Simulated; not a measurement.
# Ti: biaxial against axial strain, part 2 of 2

The task, for Ti: map the energy over biaxial and axial strain.

DFT PBE, scalar-relativistic, plane waves, PAW. The steps go on from the part before.

## 16. At p = -0.015, q = 0.030

input.yaml

```yaml
crystal:
  lattice:
    - [2.9057478925, 0.0, 0.0]
    - [-1.4528739462, 2.5164514919, 0.0]
    - [0.0, 0.0, 4.82658]
  atoms:
    - { symbol: Ti, position: [0.3333333333, 0.6666666667, 0.25] }
    - { symbol: Ti, position: [0.6666666667, 0.3333333333, 0.75] }
basis:
  ecutwfc: 420
kpoints:
  mp_grid: { grid: [18, 18, 10] }
hamiltonian:
  xc: pbe
scf:
  occupations: { method: gaussian, width: 0.15 }
output:
  forces: true
  stress: true
  eigenvalues: true
```

The log of the run, shortened:

```text
[...]
SCF converged after 6 iterations
Free energy (F): -4999.323992 eV
[...]
E sigma→0 (E₀):  -4999.311815 eV
Entropy (-TS):   -0.024354 eV (-12.177 meV/atom)
Fermi energy:    13.115609 eV
[...]
--- Forces (eV/Å), atoms counted from 1 ---
  atom   1  Ti     0.00000000    -0.00000000     0.00000000
  atom   2  Ti    -0.00000000     0.00000000    -0.00000000
[...]
--- Stress (GPa, compression-positive) ---
        0.170127       0.000000       0.000000
        0.000000       0.170127       0.000000
        0.000000       0.000000      -4.986198
  P = ⅓ Tr σ = -1.5486 GPa (-15.486 kbar)
--- Band table (eV; the first three rows and the last of 222) ---
  k-point 0: bands = ["-43.6945", "-43.5867", "-20.2452", "-19.6351", "-19.6339", "-19.6339", "-19.5593", "-19.5593", "6.9823", "10.4427", "13.4392", "13.7214", "13.9534", "13.9534", "14.3649", "14.3649"]
[...]
```

It took 10 s on 1 thread of an Arm CPU, shared host; peak memory 0.4 GiB.

## 17. Point p = 0.000, q = -0.015

input.yaml: that of step 16 with these lines changed.

```diff
@@ -2,5 +2,5 @@
   lattice:
-    - [2.9057478925, 0.0, 0.0]
-    - [-1.4528739462, 2.5164514919, 0.0]
-    - [0.0, 0.0, 4.82658]
+    - [2.9499978604, 0.0, 0.0]
+    - [-1.4749989302, 2.5547730882, 0.0]
+    - [0.0, 0.0, 4.61571]
   atoms:
```

The log of the run, shortened:

```text
[...]
SCF converged after 6 iterations
Free energy (F): -4999.344162 eV
[...]
E sigma→0 (E₀):  -4999.332600 eV
Entropy (-TS):   -0.023123 eV (-11.562 meV/atom)
Fermi energy:    13.363637 eV
[...]
--- Forces (eV/Å), atoms counted from 1 ---
  atom   1  Ti    -0.00000000    -0.00000000     0.00000000
  atom   2  Ti    -0.00000000     0.00000000     0.00000000
[...]
--- Stress (GPa, compression-positive) ---
       -0.387706      -0.000000       0.000000
        0.000000      -0.387706       0.000000
        0.000000       0.000000       0.885842
  P = ⅓ Tr σ = 0.0368 GPa (0.368 kbar)
--- Band table (eV; the first three rows and the last of 222) ---
  k-point 0: bands = ["-43.4607", "-43.3171", "-20.0735", "-19.4326", "-19.4326", "-19.3477", "-19.3252", "-19.3252", "7.1776", "10.6862", "14.1206", "14.1206", "14.2311", "14.3259", "14.6405", "14.6405"]
[...]
```

Run time: 9.7 s. Hardware: 1 thread of an Arm CPU, shared host; peak memory 0.4 GiB.

## 18. p = 0.000, q = 0.015

input.yaml: that of step 17 with these lines changed.

```diff
@@ -4,3 +4,3 @@
     - [-1.4749989302, 2.5547730882, 0.0]
-    - [0.0, 0.0, 4.61571]
+    - [0.0, 0.0, 4.75629]
   atoms:
```

The log of the run, shortened:

```text
Warning: RAYON_NUM_THREADS=1 ignored (pool sized by the plan → 1); use --threads N
[...]
[... 3 set-up lines as earlier in the session ...]
[...]
Crystal: 2 atoms, lattice volume = 35.846 Å³
Basis set: ecut = 420 eV, 699 PW (Γ), exchange–correlation on 40×40×64 points (8 copies of the dense FFT grid, shifted against one another)
Bands: 16, of which v1, the nominal top of the filled ones, is band 12 counted from 1 (11 counted from 0)
[... 2 set-up lines as earlier in the session ...]
k-points: 222 of 3240
[...]
SCF iter   1: F=—  HF=-4999.331839 eV  |F-HF|=—  |Δ(HF+E_count)|=         —  Δρ=4.48e-3  dr2=3.29e-3  ethr=1.77e-3  ⟨swp⟩=3.3  Hψ=13559  notcnv=0
[...]
the search or the solves at the SCF's close seem to have found levels that the self-consistency loop had missed (the run counts 1). By its estimate they hold under 1e-12 electrons; where the run keeps them, the occupations were computed again with them
[...]
SCF converged after 6 iterations
Free energy (F): -4999.331589 eV
[...]
E sigma→0 (E₀):  -4999.319413 eV
Entropy (-TS):   -0.024352 eV (-12.176 meV/atom)
Fermi energy:    12.887265 eV
[...]
--- Forces (eV/Å), atoms counted from 1 ---
  atom   1  Ti    -0.00000000    -0.00000000    -0.00000000
  atom   2  Ti    -0.00000000     0.00000000     0.00000000
[...]
--- Stress (GPa, compression-positive) ---
       -2.495307       0.000000       0.000000
        0.000000      -2.495307      -0.000000
        0.000000      -0.000000      -4.522688
  P = ⅓ Tr σ = -3.1711 GPa (-31.711 kbar)
--- Band table (eV; the first three rows and the last of 222) ---
  k-point 0: bands = ["-43.9712", "-43.8576", "-20.5278", "-19.9447", "-19.9447", "-19.9086", "-19.8609", "-19.8609", "6.7775", "10.2685", "13.4185", "13.6528", "13.6721", "13.6721", "14.1203", "14.1203"]
[...]
```

It took 13 s on 1 thread of an Arm CPU, shared host; peak memory 0.41 GiB.

## 19. All points together

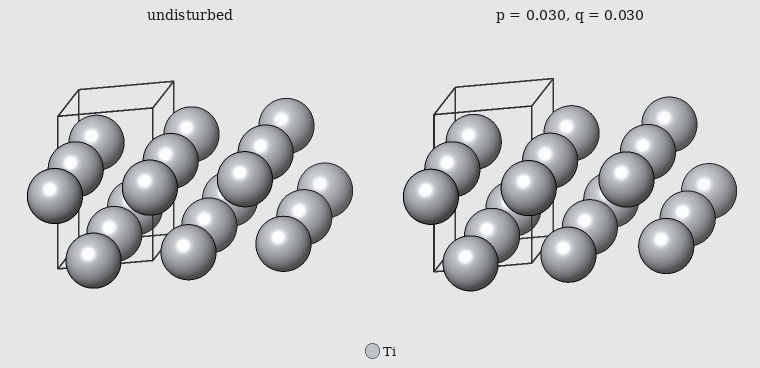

The undisturbed cell and the costliest point of the scan, at one scale, with neighbouring cells.

Energy above the undisturbed cell in meV/atom; points alike by symmetry are filled in, and a dash was not computed:

| p \ q | -0.030 | -0.015 | 0.000 | 0.015 | 0.030 |
| --- | --- | --- | --- | --- | --- |
| -0.030 | 35.4 | 23.3 | 16.3 | 14.1 | 16.3 |
| -0.015 | 12.2 | – | 1.4 | – | 9.2 |
| 0.000 | 3.0 | -0.9 | 0.0 | 5.4 | 14.8 |
| 0.015 | – | – | – | – | – |
| 0.030 | 21.7 | – | 32.8 | – | 60.3 |

Pressure in GPa:

```csv
p \ q,-0.030,-0.015,0.000,0.015,0.030
-0.030,9.8,7.6,5.5,3.6,1.9
-0.015,5.6,–,1.7,–,-1.5
0.000,1.8,0.0,-1.6,-3.2,-4.6
0.015,–,–,–,–,–
0.030,-4.3,–,-7.2,–,-9.6
```

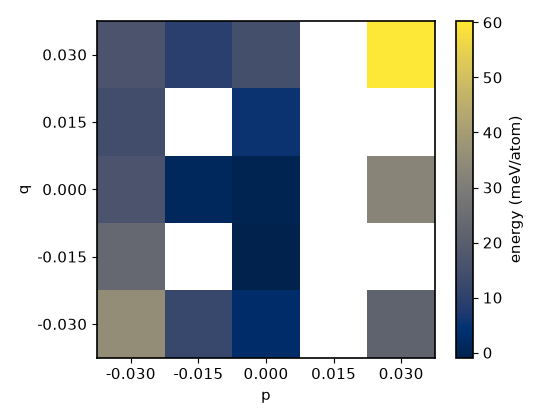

The energy map; blank cells were not computed.

## 20. Results

This closing draws on all 2 parts.

| quantity | value |
| --- | --- |
| highest point | 60.3 meV/atom at (p, q) = (0.030, 0.030) |
| lowest point away from the origin | -0.9 meV/atom at (0.000, -0.015) |

Of the points run, the lowest is (0.000, -0.015), 0.9 meV/atom below the undisturbed cell, which was taken as given and not relaxed at this level. At |p| = |q| = 0.030, points where p and q have the same sign cost 47.9 meV/atom on average, those of opposite sign 19.0: stretching in the plane is cheaper with a contraction along z.

Hardware used for the timed runs behind this: one thread of Intel Xeon Platinum 8488C (Sapphire Rapids), where recorded. Some machines were shared with other jobs. The program was a development build.
